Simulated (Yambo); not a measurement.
# Excitons in the absorption of WSe₂

WSe₂ in the hexagonal space group P6₃/mmc, with a = 3.290 Å and c = 12.970 Å. Yambo solved the Bethe–Salpeter equation on PBE bands, whose empty ones were raised by 0.61 eV, with 4 filled and 6 empty bands. The dashed curve leaves the interaction of electron and hole out. All lines were widened by a Gaussian of 0.37 eV.

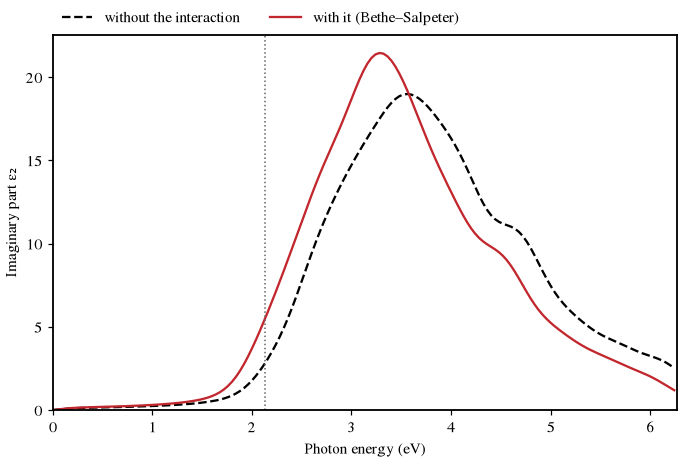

The dotted line marks the smallest vertical gap on the mesh, 2.14 eV. The tallest peak lies at 3.3 eV with the interaction and at 3.6 eV without.

On a mesh of 15 × 15 × 4 k-points a binding energy isn't settled, but the trend is clear. All energies rest on the gap that was put in, which can be off by over 1 eV. Only the bands nearest the gap take part, so both curves lack strength, most of all at high energy. Spin–orbit coupling, sizeable for W, isn't included.

Unless a measurement is named, the values are calculated.

Cost of the run (Yambo, BSE, from stored screening, PBE, WSe2, 6 atoms, k-mesh 15×15×4, cutoff 104 Ry, 6 empty bands): 12 min of wall time on 4 MPI ranks × 2 threads of Arm Neoverse V2, shared host. The earlier runs whose files it reads are not counted.
